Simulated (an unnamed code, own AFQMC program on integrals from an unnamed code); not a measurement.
**CH₃ (doublet): AFQMC on the coupled-cluster ladder as a fragment species, def2-TZVP**

Aim: compute CH₃ (doublet) with auxiliary-field quantum Monte Carlo on the same integrals as coupled cluster, and set the energies side by side.

Computed with the unnamed code, Gaussian basis, and an in-house AFQMC program on its integrals; all values are calculated. Level: def2-TZVP, frozen cores.

To be run: PBE (unrestricted); r2SCAN (unrestricted); PBE0 (unrestricted); B3LYP (unrestricted); wB97M-V (unrestricted); B2PLYP (unrestricted); CCSD(T) on UHF; CCSDT(Q) on UHF; Phaseless AFQMC, CISD trial on UHF.

### Step 1. What is computed

The geometry is a PBE0/def2-SVP stationary point (not a proven minimum).

4 atoms, charge 0, spin multiplicity 2.

Atoms are counted from 1 here; the program's logs count them from 0.

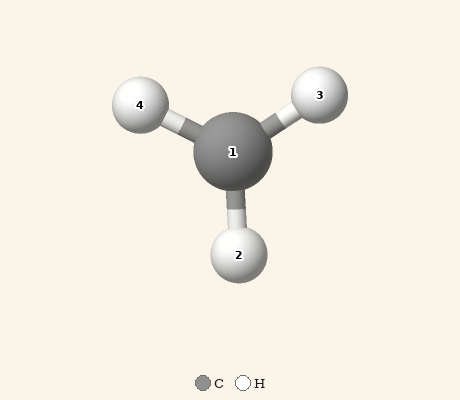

The structure; carbon grey, hydrogen white; atoms are numbered from 1 in the order of the file.

### Step 2. PBE (unrestricted)

Contents of in.yaml:

```yaml
crystal:
  periodic: [false, false, false]
  atoms:
    - {symbol: C, position_ang: [-0.727643, -0.234464, -0.389401]}
    - {symbol: H, position_ang: [-0.902860, -0.804919, 0.523226]}
    - {symbol: H, position_ang: [-0.197451, -0.692160, -1.225132]}
    - {symbol: H, position_ang: [-1.083706, 0.793284, -0.466782]}
basis:
  gaussian: {orbitals: def2-TZVP}
magnetization: {spin_polarized: true, initial_magnetization: 1}
hamiltonian: {xc: {name: PBE}}
output: {orbitals: {seedname: orbitals}}
```

Command:

```console
dft run in.yaml --threads 1 --pin off --events-out ev --progress --plain --max-ram 5632MiB --backend cpu
```

The log of the run:

```text
Functional definition: PBE
  name "PBE"
  cite "Perdew, Burke & Ernzerhof, Phys. Rev. Lett. 77, 3865 (1996) doi:10.1103/PhysRevLett.77.3865"
  parent pbe
  parameter kappa = 0.804
  parameter beta = 0.06672455060314922
  exchange = pbe_x(kappa = kappa, mu = beta*pi^2/3)
  correlation = pbe_c(beta = beta)
312 factors; their error is unknown
mean field evaluation 1: about -1078.4707 eV, gradient 2.9e1 eV
mean field evaluation 2: about -1075.0084 eV, gradient 3.7e1 eV
mean field evaluation 4: about -1082.7018 eV, gradient 9.3e-2 eV
mean field evaluation 8: about -1082.6885 eV, gradient 7.1e-3 eV
mean field -1082.68845352 eV, -39.7880667943 hartree, gradient 7.4e-6 eV, S^2 0.753807; 0 other end points of the search recorded, 0 dependent functions left out
reference -1082.68848021 eV, -39.7880677750 hartree; 5, 4 occupied and 44, 45 virtual orbitals, 312 factors
Total energy: -1082.68848021 eV, -39.7880677750 hartree
```

Run time: 0.4 s. Hardware: 1 thread of AMD EPYC 7R13 (Zen 3), shared host; peak memory 1.8 GiB.

From the report: ⟨S²⟩ of the determinant 0.754 (pure doublet: 0.75).

### Step 3. r2SCAN (unrestricted)

in.yaml, as its differences from that of step 2:

```diff
@@ -10,3 +10,2 @@
 magnetization: {spin_polarized: true, initial_magnetization: 1}
-hamiltonian: {xc: {name: PBE}}
-output: {orbitals: {seedname: orbitals}}
+hamiltonian: {xc: {name: r2SCAN}}
```

Same command.

The log of the run:

```text
Functional definition: r2SCAN
  name "r2SCAN"
  cite "Furness, Kaplan, Ning, Perdew & Sun, J. Phys. Chem. Lett. 11, 8208 (2020) doi:10.1021/acs.jpclett.0c02405"
  cite "Furness, Kaplan, Ning, Perdew & Sun, J. Phys. Chem. Lett. 11, 9248 (2020) doi:10.1021/acs.jpclett.0c03077"
  parent r2scan
  parameter k0 = 0.174
  parameter k1 = 0.065
  parameter a1 = 4.9479
  exchange = r2scan_x(k0 = k0, k1 = k1, a1 = a1)
  correlation = r2scan_c
312 factors; their error is unknown
mean field evaluation 1: about -1080.4786 eV, gradient 2.6e1 eV
mean field evaluation 2: about -1079.7669 eV, gradient 2.7e1 eV
mean field evaluation 4: about -1083.7784 eV, gradient 1.4e-1 eV
mean field evaluation 8: about -1083.7659 eV, gradient 1.8e-2 eV
mean field -1083.76588395 eV, -39.8276616323 hartree, gradient 4.0e-5 eV, S^2 0.756630; 0 other end points of the search recorded, 0 dependent functions left out
reference -1083.76589296 eV, -39.8276619632 hartree; 5, 4 occupied and 44, 45 virtual orbitals, 312 factors
Total energy: -1083.76589296 eV, -39.8276619632 hartree
```

It took 0.75 s on 1 thread of AMD EPYC 7R13 (Zen 3), shared host; peak memory 1.8 GiB.

From the report: ⟨S²⟩ of the determinant 0.757 (pure doublet: 0.75).

### Step 4. PBE0 (unrestricted)

in.yaml, as its differences from that of step 3:

```diff
@@ -10,2 +10,3 @@
 magnetization: {spin_polarized: true, initial_magnetization: 1}
-hamiltonian: {xc: {name: r2SCAN}}
+hamiltonian: {xc: {name: PBE0}}
+output: {orbitals: {seedname: orbitals}}
```

The command is unchanged.

The log of the run:

```text
Functional definition: PBE0
  name "PBE0"
  cite "Adamo & Barone, J. Chem. Phys. 110, 6158 (1999) doi:10.1063/1.478522"
  cite "Perdew, Burke & Ernzerhof, Phys. Rev. Lett. 77, 3865 (1996) doi:10.1103/PhysRevLett.77.3865"
  parent pbe
  parameter a = 0.25
  parameter kappa = 0.804
  parameter beta = 0.06672455060314922
  exchange = (1 - a)*pbe_x(kappa = kappa, mu = beta*pi^2/3) + a*exact_x
  correlation = pbe_c(beta = beta)
312 factors; their error is unknown
mean field evaluation 1: about -1080.5815 eV, gradient 2.2e1 eV
mean field evaluation 2: about -1080.7640 eV, gradient 2.1e1 eV
mean field evaluation 4: about -1082.9869 eV, gradient 1.0e-1 eV
mean field evaluation 8: about -1082.9808 eV, gradient 1.8e-2 eV
mean field -1082.98080764 eV, -39.7988106100 hartree, gradient 1.1e-5 eV, S^2 0.754780; 0 other end points of the search recorded, 0 dependent functions left out
reference -1082.98082752 eV, -39.7988113407 hartree; 5, 4 occupied and 44, 45 virtual orbitals, 312 factors
Total energy: -1082.98082752 eV, -39.7988113407 hartree
```

Wall time 0.39 s (1 thread of AMD EPYC 7R13 (Zen 3), shared host); peak memory 1.8 GiB.

From the report: ⟨S²⟩ of the determinant 0.755 (pure doublet: 0.75).

### Step 5. B3LYP (unrestricted)

in.yaml, as its differences from that of step 4:

```diff
@@ -10,3 +10,2 @@
 magnetization: {spin_polarized: true, initial_magnetization: 1}
-hamiltonian: {xc: {name: PBE0}}
-output: {orbitals: {seedname: orbitals}}
+hamiltonian: {xc: {name: B3LYP}}
```

Launched as before.

The log of the run:

```text
Functional definition: B3LYP
  name "B3LYP"
  cite "Stephens, Devlin, Chabalowski & Frisch, J. Phys. Chem. 98, 11623 (1994) doi:10.1021/j100096a001"
  cite "Becke, Phys. Rev. A 38, 3098 (1988) doi:10.1103/PhysRevA.38.3098"
  cite "Lee, Yang & Parr, Phys. Rev. B 37, 785 (1988) doi:10.1103/PhysRevB.37.785"
  cite "Vosko, Wilk & Nusair, Can. J. Phys. 58, 1200 (1980) doi:10.1139/p80-159"
  parameter a0 = 0.2
  parameter ax = 0.72
  parameter ac = 0.81
  exchange = (1 - a0 - ax)*slater_x + ax*b88_x + a0*exact_x
  correlation = (1 - ac)*vwn_rpa_c + ac*lyp_c
312 factors; their error is unknown
mean field evaluation 1: about -1081.5697 eV, gradient 2.5e1 eV
mean field evaluation 2: about -1081.0996 eV, gradient 2.6e1 eV
mean field evaluation 4: about -1084.6127 eV, gradient 9.6e-2 eV
mean field evaluation 8: about -1084.6047 eV, gradient 1.4e-3 eV
mean field -1084.60467715 eV, -39.8584867137 hartree, gradient 8.3e-6 eV, S^2 0.753739; 0 other end points of the search recorded, 0 dependent functions left out
reference -1084.60484866 eV, -39.8584930168 hartree; 5, 4 occupied and 44, 45 virtual orbitals, 312 factors
Total energy: -1084.60484866 eV, -39.8584930168 hartree
```

It took 0.36 s on 1 thread of AMD EPYC 7R13 (Zen 3), shared host; peak memory 1.8 GiB.

From the report: ⟨S²⟩ of the determinant 0.754 (pure doublet: 0.75).

### Step 6. wB97M-V (unrestricted)

in.yaml, as its differences from that of step 5:

```diff
@@ -10,2 +10,3 @@
 magnetization: {spin_polarized: true, initial_magnetization: 1}
-hamiltonian: {xc: {name: B3LYP}}
+hamiltonian: {xc: {name: wB97M-V}}
+output: {orbitals: {seedname: orbitals}}
```

Launched as before.

The log of the run, cut to the lines that bear on the results:

```text
Functional definition: wB97M-V
  name "wB97M-V"
  cite "Mardirossian & Head-Gordon, J. Chem. Phys. 144, 214110 (2016) doi:10.1063/1.4952647"
  cite "Becke, J. Chem. Phys. 107, 8554 (1997) doi:10.1063/1.475007"
  cite "Vydrov & Van Voorhis, J. Chem. Phys. 133, 244103 (2010) doi:10.1063/1.3521275"
  # Of w^i u^j: cxij and so on, Table III.
[...]
  gx(w, u) = 1 - cx + cx01*u + cx10*w
  gss(w, u) = css00 + css04*u^4 + css10*w + css20*w^2 + css43*w^4*u^3
  gos(w, u) = cos00 + cos10*w + (cos20 + cos21*u)*w^2 + (cos60 + cos61*u)*w^6
[...]
      + integral(e_c_pw_mod_opposite_spin*gos(b97_w_opposite, b97_u_opposite)) + vv10(b, c)
312 factors; their error is unknown
102 factors; integrals over basis functions are off by at most 1.2e-5 eV
[...]
mean field -1083.48227872 eV, -39.8172393322 hartree, gradient 8.5e-5 eV, S^2 0.753321; 0 other end points of the search recorded, 0 dependent functions left out
reference -1083.48230903 eV, -39.8172404461 hartree; 5, 4 occupied and 44, 45 virtual orbitals, 312 factors
Total energy: -1083.48230903 eV, -39.8172404461 hartree
```

Run time: 1.2 s. Hardware: 1 thread of AMD EPYC 7R13 (Zen 3), shared host; peak memory 1.8 GiB.

From the report: ⟨S²⟩ of the determinant 0.753 (pure doublet: 0.75).

### Step 7. B2PLYP (unrestricted)

in.yaml, as its differences from that of step 6:

```diff
@@ -10,3 +10,3 @@
 magnetization: {spin_polarized: true, initial_magnetization: 1}
-hamiltonian: {xc: {name: wB97M-V}}
-output: {orbitals: {seedname: orbitals}}
+hamiltonian: {xc: {name: B2PLYP}}
+correlation: {electrons: outside_noble_gas}
```

Same command.

The log of the run, cut to the lines that bear on the results:

```text
Functional definition: B2PLYP
  name "B2PLYP"
  cite "Grimme, J. Chem. Phys. 124, 034108 (2006) doi:10.1063/1.2148954"
  cite "Becke, Phys. Rev. A 38, 3098 (1988) doi:10.1103/PhysRevA.38.3098"
  cite "Lee, Yang & Parr, Phys. Rev. B 37, 785 (1988) doi:10.1103/PhysRevB.37.785"
[...]
349 factors; integrals over basis functions are off by at most 1.4e-3 eV
[...]
mean field -1081.89892109 eV, -39.7590520126 hartree, gradient 3.7e-6 eV, S^2 0.755996; 0 other end points of the search recorded, 0 dependent functions left out
1 core orbitals not correlated: weight in the atoms' cores, before any rotation towards them, 1.000 or more for the frozen orbitals, at most 0.000 for the correlated occupied ones
reference -1081.89902932 eV, -39.7590559898 hartree; 4, 3 occupied and 44, 45 virtual orbitals, 349 factors
second order -4.93916662 eV of doubles, -0.00000000 eV of singles
Total energy: -1083.23260430 eV, -39.8080639667 hartree
```

Wall time 0.51 s (1 thread of AMD EPYC 7R13 (Zen 3), shared host); peak memory 1.8 GiB.

From the report: ⟨S²⟩ of the determinant 0.756 (pure doublet: 0.75).

### Step 8. CCSD(T) on UHF

in.yaml, as its differences from that of step 7:

```diff
@@ -10,3 +10,2 @@
 magnetization: {spin_polarized: true, initial_magnetization: 1}
-hamiltonian: {xc: {name: B2PLYP}}
-correlation: {electrons: outside_noble_gas}
+correlation: {method: ccsd_t, electrons: outside_noble_gas, hamiltonian_folder: ham}
```

Command:

```console
dft run in.yaml --threads 1 --pin off --events-out ev --progress --plain --max-ram 16896MiB --backend cuda --devices 0, --max-vram 18GiB
```

The log of the run, cut to the lines that bear on the results:

```text
Functional definition: HF
  name "HF"
  cite "Fock, Z. Phys. 61, 126 (1930) doi:10.1007/BF01340294"
  parent pbe
[...]
349 factors; integrals over basis functions are off by at most 1.4e-3 eV
[...]
mean field -1076.94730422 eV, -39.5770834491 hartree, gradient 1.4e-6 eV, S^2 0.762242; 0 other end points of the search recorded, 0 dependent functions left out
1 core orbitals not correlated: weight in the atoms' cores, before any rotation towards them, 1.000 or more for the frozen orbitals, at most 0.000 for the correlated occupied ones
reference -1076.94730422 eV, -39.5770834491 hartree; 4, 3 occupied and 44, 45 virtual orbitals, 349 factors
second order -4.08578448 eV of doubles, -0.00000000 eV of singles
cycle   1  -4.52444680 eV  change   -4.4e-1 eV  update   4.1e-2
[...]
cycle   9  -4.68177529 eV  change   -9.5e-7 eV  update   2.3e-6
perturbative correction -0.11883634 eV, -0.0043671550 hartree
Total energy: -1081.74791585 eV, -39.7535026724 hartree
```

Run time: 6 s. Hardware: 1 × NVIDIA H100 80GB HBM3 with 1 thread of AMD EPYC 7R13 (Zen 3), shared host; peak host memory 1.8 GiB.

From the report: ⟨S²⟩ of the determinant 0.762 (pure doublet: 0.75); correlation -4.8006 eV; T1 0.009; largest double amplitude 0.04.

This run also writes the integrals to the folder ham.

### Step 9. CCSDT(Q) on UHF

in.yaml, as its differences from that of step 8:

```diff
@@ -10,2 +10,2 @@
 magnetization: {spin_polarized: true, initial_magnetization: 1}
-correlation: {method: ccsd_t, electrons: outside_noble_gas, hamiltonian_folder: ham}
+correlation: {method: ccsdt_q, electrons: outside_noble_gas}
```

Launched as before.

The log of the run, cut to the lines that bear on the results:

```text
Functional definition: HF
  name "HF"
  cite "Fock, Z. Phys. 61, 126 (1930) doi:10.1007/BF01340294"
  parent pbe
[...]
677 factors; integrals over basis functions are off by at most 1.6e-7 eV
[...]
mean field -1076.94730403 eV, -39.5770834421 hartree, gradient 1.4e-6 eV, S^2 0.762242; 0 other end points of the search recorded, 0 dependent functions left out
1 core orbitals not correlated: weight in the atoms' cores, before any rotation towards them, 1.000 or more for the frozen orbitals, at most 0.000 for the correlated occupied ones
reference -1076.94730403 eV, -39.5770834421 hartree; 4, 3 occupied and 44, 45 virtual orbitals, 677 factors
second order -4.08581044 eV of doubles, -0.00000000 eV of singles
cycle   1  -4.52444913 eV  change   -4.4e-1 eV  update   4.8e-2
[...]
cycle  12  -4.81411490 eV  change   -3.5e-8 eV  update   5.1e-7
perturbative correction -0.00282077 eV, -0.0001036614 hartree
Total energy: -1081.76423970 eV, -39.7541025629 hartree
```

It took 7.5 s on 1 × NVIDIA H100 80GB HBM3 with 1 thread of AMD EPYC 7R13 (Zen 3), shared host; peak host memory 1.8 GiB.

From the report: ⟨S²⟩ of the determinant 0.762 (pure doublet: 0.75); correlation -4.8169 eV; T1 0.009; largest double amplitude 0.04.

### Step 10. Phaseless AFQMC, CISD trial on UHF

It reads the integrals that the CCSD(T) run on this determinant wrote.

Command:

```console
afqmc ham --method phaseless --trial cisd --walkers 4000 --populations 20 --least-time 60 --time-step 0.005 --steps-per-block 50 --equilibration-blocks 28 --max-blocks 4000 --target-error 0.00016 --factor-cut 1e-05 --start spin_pure --seed 8106 --release-times 0.24,0.51,0.99,1.62,2.4 --release-step 0.03 --release-every 3 --taylor-order 6
```

The log of the run:

```text
orbitals 48  electrons 4 3  factors 346 of 349
reference energy -39.57708345 Eh
CCSD correlation -0.17205206 Eh in 9 cycles, weight of the determinant in the CISD state 0.9362
energy of the start -39.748904 Eh
 block  time / (1/Eh)  mean weight  energy / Eh
     1     0.250  0.9999  -39.748848
     2     0.500  0.9999  -39.750565
     3     0.750  0.9998  -39.751633
     4     1.000  1.0000  -39.752624
     5     1.250  1.0001  -39.753241
     6     1.500  0.9999  -39.753154
     7     1.750  0.9996  -39.753438
     8     2.000  0.9996  -39.753684
     9     2.250  1.0000  -39.753592
    10     2.500  1.0003  -39.753874
    11     2.750  0.9995  -39.753601
    12     3.000  0.9997  -39.753700
    13     3.250  0.9999  -39.753776
    14     3.500  1.0001  -39.753777
    15     3.750  1.0002  -39.754214
    16     4.000  1.0003  -39.753969
    17     4.250  0.9999  -39.754550
    18     4.500  1.0002  -39.754347
    19     4.750  0.9999  -39.753945
    20     5.000  1.0002  -39.753927
    21     5.250  1.0001  -39.754429
    22     5.500  0.9999  -39.754321
    23     5.750  0.9998  -39.753546
    24     6.000  1.0001  -39.753980
    25     6.250  0.9999  -39.753619
    26     6.500  1.0001  -39.753879
    27     6.750  1.0001  -39.754214
    28     7.000  1.0003  -39.753914
    29     7.250  1.0000  -39.753491
    30     7.500  0.9998  -39.753416
    31     7.750  1.0002  -39.753519
    32     8.000  1.0002  -39.753511
    33     8.250  1.0001  -39.753924
    34     8.500  1.0000  -39.754004
    35     8.750  1.0001  -39.754406
    36     9.000  0.9999  -39.754061
    37     9.250  0.9995  -39.754251
    38     9.500  1.0003  -39.754059
    39     9.750  1.0003  -39.754113
    40    10.000  1.0001  -39.754023
    41    10.250  1.0000  -39.753523
    42    10.500  1.0001  -39.753708
    43    10.750  1.0000  -39.753741
    44    11.000  0.9998  -39.753817
    45    11.250  0.9998  -39.753855
    46    11.500  1.0002  -39.753892
    47    11.750  1.0002  -39.753581
    48    12.000  0.9999  -39.753432
    49    12.250  1.0003  -39.753848
    50    12.500  1.0002  -39.754051
    51    12.750  0.9998  -39.753960
    52    13.000  1.0001  -39.754210
    53    13.250  0.9999  -39.754608
    54    13.500  0.9997  -39.754563
    55    13.750  1.0000  -39.754273
    56    14.000  1.0000  -39.753961
    57    14.250  1.0000  -39.753836
    58    14.500  1.0001  -39.754043
    59    14.750  0.9999  -39.754065
    60    15.000  1.0002  -39.754281
    61    15.250  1.0001  -39.753938
    62    15.500  1.0000  -39.754168
    63    15.750  0.9997  -39.753973
    64    16.000  0.9997  -39.753754
    65    16.250  0.9998  -39.754198
    66    16.500  1.0000  -39.754008
    67    16.750  0.9997  -39.754279
    68    17.000  0.9998  -39.754374
    69    17.250  0.9999  -39.753977
    70    17.500  1.0000  -39.754200
    71    17.750  1.0001  -39.753874
    72    18.000  1.0001  -39.753765
    73    18.250  1.0000  -39.754447
    74    18.500  1.0002  -39.754067
    75    18.750  0.9999  -39.753890
    76    19.000  1.0000  -39.754015
    77    19.250  1.0000  -39.754117
    78    19.500  1.0001  -39.754110
error from the spread of 20 populations
released: time / (1/Eh)  energy / Eh  error  mean overlap
  0.24  -39.754116  0.000045  0.9981
  0.51  -39.754154  0.000053  0.9933
  0.99  -39.754238  0.000045  0.9870
  1.62  -39.754194  0.000045  0.9785
  2.40  -39.754260  0.000064  0.9742
energy -39.753984 +/- 0.000070 Eh
```

Energy -1081.7610 ± 0.0019 eV. Caveats: constraint bias not in the error.

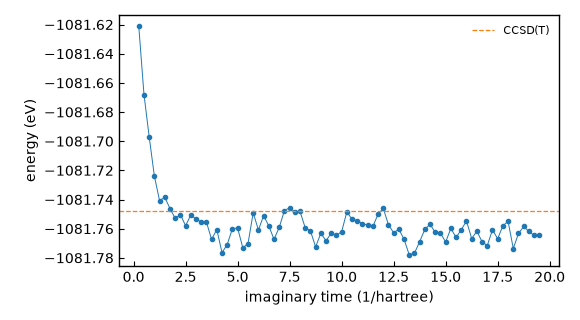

Block energies along the walk.

### Step 11. All levels side by side

On the UHF determinant, counted from CCSDT(Q) (a yardstick, not exact):

| level | energy (eV) | from CCSDT(Q) (kJ/mol) | statistical error (kJ/mol) |
| --- | --- | --- | --- |
| HF | -1076.9473 | +464.8 |  |
| MP2 | -1081.0331 | +70.5 |  |
| CCSD | -1081.6291 | +13.0 |  |
| CCSD(T) | -1081.7479 | +1.6 |  |
| CCSDT(Q) | -1081.7642 | 0.0 |  |
| Phaseless AFQMC, CISD trial, step 0.005, 4000 walkers | -1081.7610 | +0.3 | 0.2 |

The functionals' totals stand on their own zeros and serve differences with other points: PBE -1082.688 eV; r2SCAN -1083.766 eV; PBE0 -1082.981 eV; B3LYP -1084.605 eV; wB97M-V -1083.482 eV; B2PLYP -1083.233 eV.

### Step 12. Outcome

| quantity | value |
| --- | --- |
| CCSD(T) on UHF from CCSDT(Q) | +1.6 kJ/mol |
| Phaseless AFQMC, CISD trial on UHF from CCSDT(Q) | +0.3 ± 0.2 kJ/mol |

In words: On UHF the phaseless walk with the CISD trial lies +0.3 kJ/mol from CCSDT(Q), within three error bars. Error bars are statistical and leave out the constraint, the time step and what remains of the start.
